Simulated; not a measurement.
# Magnetic couplings in FeO

Wuestite (FeO), cubic, space group Fm3̄m (No. 225), a = 4.311 Å. The couplings belong to the antiferromagnetic state, computed with PBEsol+U (a plane-wave cutoff of 420 eV and 12 × 12 × 6 k-points for the magnetic cell of 4 atoms), with U = 4.5 eV on Fe d; the moments are 3.42 μB on Fe, counted near the atoms alone. They come from small turns of the moments, whose directions were held while everything else could respond. Energies follow E = −Σ J(ij) e(i)·e(j) over all i ≠ j (each pair enters twice) with unit vectors e; J > 0 favours parallel moments.

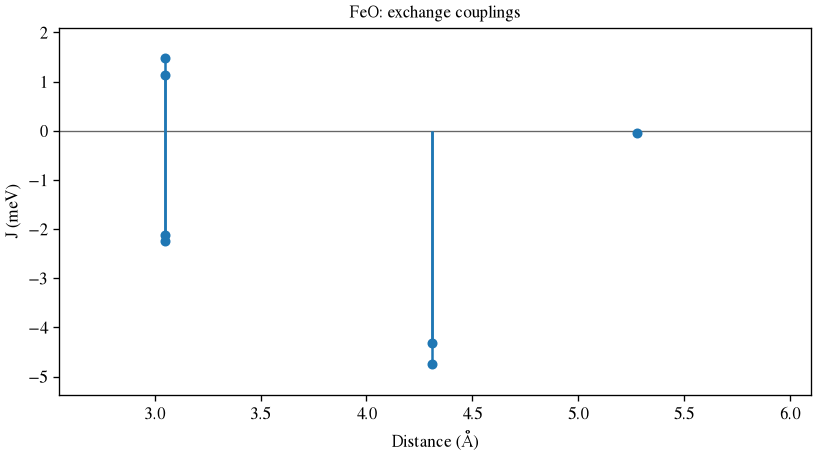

The strongest couplings join Fe–Fe pairs 4.31 Å apart (6 neighbours); they aren't all alike and run from −4.75 to −4.31 meV. That isn't the nearest pair: at 3.05 Å the coupling is between −2.25 and 1.48 meV. No pair farther apart than 4.31 Å has more than a tenth of the largest coupling (pairs were taken out to 9.6 Å). Not all pairs are satisfied: 21 % of the summed |J| works against the order that the crystal takes in this run. As a check, the couplings were set against total energies of other collinear orders: the costlier of the two lies 55.0 meV a magnetic atom above this state in self-consistent runs, and 47.8 meV by the couplings. In experiment too, the crystal is an antiferromagnet.

Measured cost of the runs behind these results (PBEsol+U, spin-polarised, FeO, cutoff 420 eV), all on 4 threads of Intel Xeon 6975P-C (Granite Rapids), shared host:

| run | atoms | k-mesh | wall time |
| --- | --- | --- | --- |
| SCF | 2 | 12×12×12 | 28 s |
| SCF | 4 | 12×6×12 | 16 s |
| SCF, exchange couplings and bands, from a saved state | 4 | 12×12×6 | 48 min |

Each time is that of one step. Some steps read the files of earlier runs, which need not all be listed here.
